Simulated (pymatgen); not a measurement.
# TiO: X-ray and neutron lines compared

TiO (space group C2/m, No. 12), a = 9.340 Å, b = 4.142 Å, c = 5.855 Å and β = 107.5°. The two patterns below are simulations from the same structure, for Co Kα radiation (1.7903 Å) and neutrons of 1.494 Å (without magnetic scattering). The axis d doesn’t depend on the wavelength, so lines of the same planes stand at the same place.

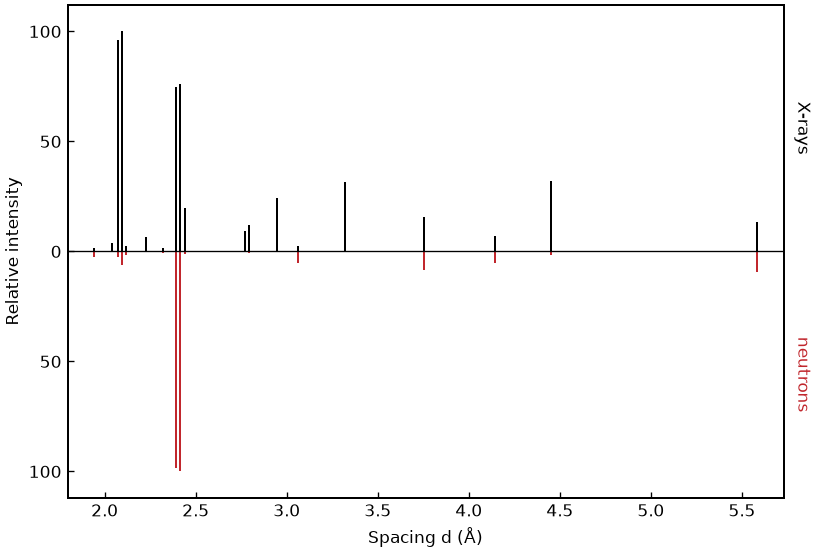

In the range that both cover, (202) (d = 2.098 Å) is the strongest line with X-rays and (310) (d = 2.413 Å) with neutrons. (202) goes from 100 % with X-rays to 2 % with neutrons. X-rays scatter from electrons, so Ti with 22 of them outweighs O with 8, and the atoms' scattering falls off towards small d. Neutrons scatter from nuclei, without such a fall-off, and with scattering lengths that have nothing to do with the number of electrons: −3.4 fm for Ti and 5.8 fm for O. The negative sign of Ti means a phase opposite to that of the other nuclei. Both patterns are scaled to their strongest line in the range shown; lines under about 1 % are missing.

Wall times of the underlying runs (pymatgen, TiO), all on 1 thread of Arm Neoverse V1, shared host:

| run | wall time |
| --- | --- |
| X-ray powder pattern | 1.4 s |
| neutron powder pattern | 1.6 s |
